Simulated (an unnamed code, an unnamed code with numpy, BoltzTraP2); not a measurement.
## ZnSe (Stilleite): Seebeck coefficient, 600 K against p-type doping, fitted and tested on a withheld row

System: ZnSe (Stilleite), 1 Zn and 1 Se in the cell, space group F-43m. Cell as run: a = 4.008, b = 4.008, c = 4.008 Å, angles 60.0, 60.0, 60.0°, 2 atoms. From the study “ZnSe (Stilleite): band edges, effective masses and transport”.

Method: DFT LDA, scalar-relativistic, plane waves, PAW (unnamed code). Settings shared by all rows: cutoff 420 eV, Gaussian occupations. The valence top is 3-fold degenerate, so holes have several branches whose masses depend on direction. Spin–orbit coupling, left out here, would split a branch off, which lowers the hole density of states and the p-type Seebeck coefficient. Semilocal functionals usually give gaps that are too small, and light masses that are too light along with them. Spin–orbit coupling is left out, which can shift and split bands of the heavier elements. The cell is held at the given size, where this functional leaves a pressure of -3.4 GPa; gaps, masses and elastic constants belong to that cell.

Boltzmann transport in rigid bands with a constant relaxation time, without phonon drag. Mean of the diagonal.

Results; the value marked ? is withheld:

| p-type doping (cm⁻³) | Seebeck coefficient, 600 K (μV/K) |
| --- | --- |
| 1.000e17 | 866.4 |
| 1.000e18 | ? |
| 3.000e18 | 574.4 |
| 1.000e19 | 470.9 |
| 3.000e19 | 376.8 |
| 1.000e20 | 275.1 |
| 3.000e20 | 186.8 |
| 1.000e21 | 105.7 |

Fit the rows given and predict the Seebeck coefficient, 600 K at p-type doping = 1.000e18 cm⁻³.

**Law.** For a non-degenerate semiconductor the Seebeck coefficient moves by (k/e) ln 10 = 198 μV/K for each decade of carriers, a straight line in log10 n. Only rows with |S| over 200 μV/K (a picked bound, near the onset of degeneracy) and past any maximum of |S| are used. In symbols, S = c0 + c1 log10 n, with Seebeck coefficient, 600 K in μV/K.

**Fit.** Least squares on 5 rows: the means are 18.7908 for log10 n and 512.72 for the value; the sums about the means are Sxx = 5.28223 and Sxy = -1042.07. So c1 = Sxy/Sxx = -197.279 and c0 = 512.72 − c1 × 18.7908 = 4219.74.

| p-type doping (cm⁻³) | log10 n | computed | fit | computed − fit |
| --- | --- | --- | --- | --- |
| 1.000e17 | 17 | 866.4 | 866.00 | 0.40 |
| 3.000e18 | 18.477 | 574.4 | 574.62 | -0.22 |
| 1.000e19 | 19 | 470.9 | 471.44 | -0.54 |
| 3.000e19 | 19.477 | 376.8 | 377.34 | -0.54 |
| 1.000e20 | 20 | 275.1 | 274.16 | 0.94 |

The slope is -197 μV/K a decade, 99 % of the non-degenerate 198.

**Prediction.** At p-type doping = 1.000e18 cm⁻³, log10 n = 18, so the law predicts 668.72 μV/K. The computed value is 669.0 μV/K, 0.28 above the prediction (under 0.1 % of it). The row lies between fitted rows, so this is an interpolation. The miss is smaller than the rms residual of the fit, 0.58.

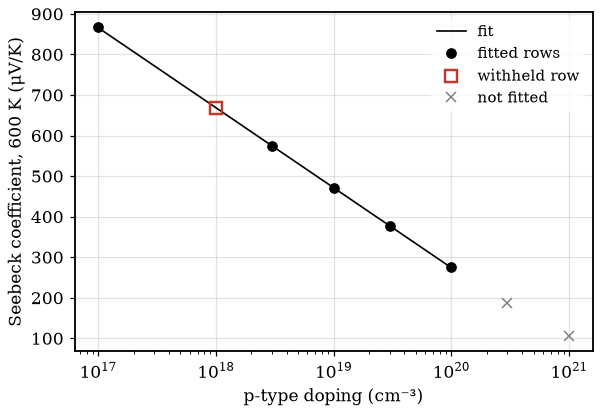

The rows, the fitted law and the withheld row.

Measured cost of this study's runs, whether or not they are used above (unnamed code, LDA, ZnSe, 2 atoms, cutoff 420 eV), all on 4 threads of Arm Neoverse V2, shared host:

| run | k-mesh | dense mesh | wall time |
| --- | --- | --- | --- |
| SCF | 6×6×6 | – | 0.44 s |
| SCF | 8×8×8 | – | 0.75 s |
| SCF, dense-mesh levels and bands, from a saved state | 8×8×8 | 20×20×20 | 4.2 s |
| SCF and states at listed k-points, from a saved state | 8×8×8 | – | 2 s |

[Hosts, paths, dates, database ids (printed as entryN), source tags and the programs' standing remarks are cut or masked in the printed files.]
